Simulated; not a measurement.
# How the atoms sit in MgSiP₂

MgSiP₂, tetragonal, space group I4̄2d (No. 122), with a = 5.734 Å and c = 10.075 Å. Cell and atoms were relaxed with PBEsol.

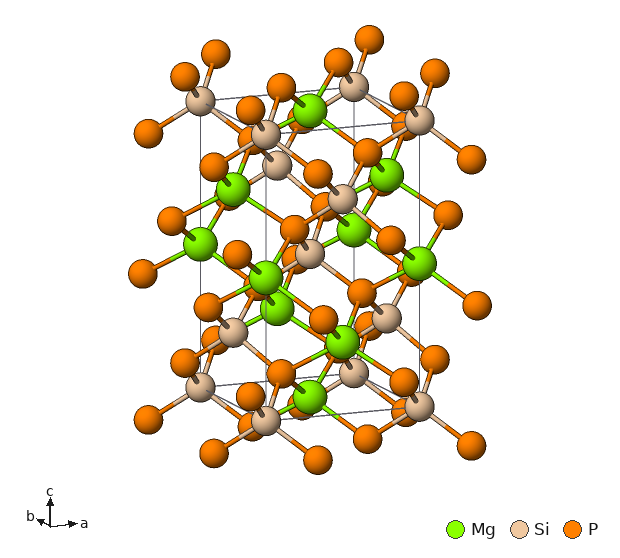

The frame is the conventional cell. Atoms beyond the cell are drawn where they complete the neighbours of those inside.

## Read from the plot

1. By how many P atoms is Mg surrounded, and in which shape?
2. By how many P atoms is Si surrounded, and in which shape?
3. And seen from P: to which atoms is it bound?

## Answers

1. Four P, at the corners of a distorted tetrahedron, 2.54 Å away.
2. Four P, at the corners of a tetrahedron, 2.25 Å away.
3. To two Mg and two Si.

Run time: 2.2 min on 4 threads of Arm Neoverse V1, shared host (cell relaxation, PBEsol, MgSiP2, 8 atoms, k-mesh 6×6×6, cutoff 1142.9 eV).
